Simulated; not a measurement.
# How the valence spectrum of InAgTe₂ changes with photon energy

InAgTe₂, tetragonal, space group I4̄2d (No. 122), with a = 6.467 Å and c = 12.633 Å. Calculated with the PBEsol functional (a plane-wave cutoff of 420 eV and 6 × 6 × 6 k-points); the density of states was taken on 10 × 10 × 10 k-points. Each shell's density of states is weighted with its atomic cross section and its angular factor (linearly polarised light, analyser at 0°) and broadened (Gaussian of 0.35 eV, Lorentzian of 0.2 eV).

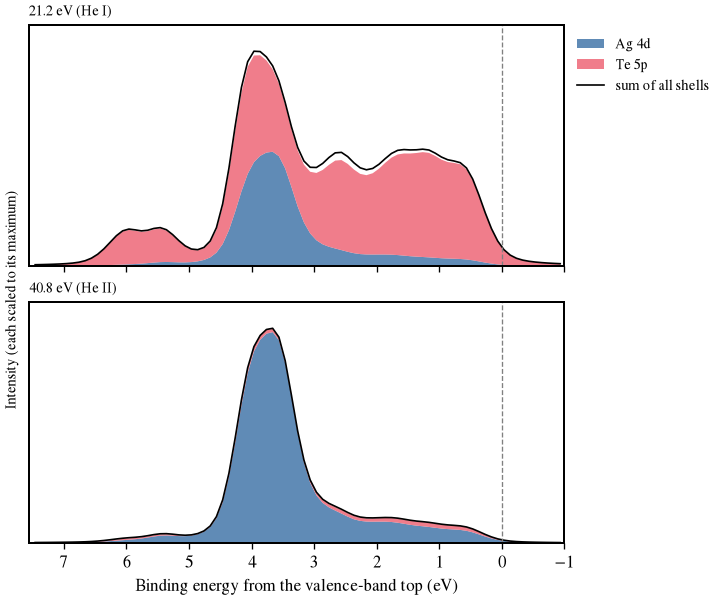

At 21.2 eV the plotted intensity is mostly Te 5p (71 %) with Ag 4d (26 %). At 40.8 eV the plotted intensity is almost purely Ag 4d (94 %). The share of Ag 4d grows the most on going to the higher photon energy. Another strong line lies outside the plot: In 4d at 14.7 eV (with 40.8 eV photons). Measured levels of such inner shells lie deeper. Spin–orbit coupling, left out here, splits the In 4d line. Deeper filled states (mostly Te 5s, near 11.2 eV) aren't shown.

Kohn–Sham levels stand in for ionisation energies here, which is an approximation. Spin–orbit coupling is left out; with Te and In it would split and shift some states.

Run time: 2.3 min on 4 threads of Arm Neoverse V2, shared host (SCF, bands and DOS, PBEsol, InAgTe2, 8 atoms, k-mesh 6×6×6, cutoff 420 eV, dense mesh 10×10×10).
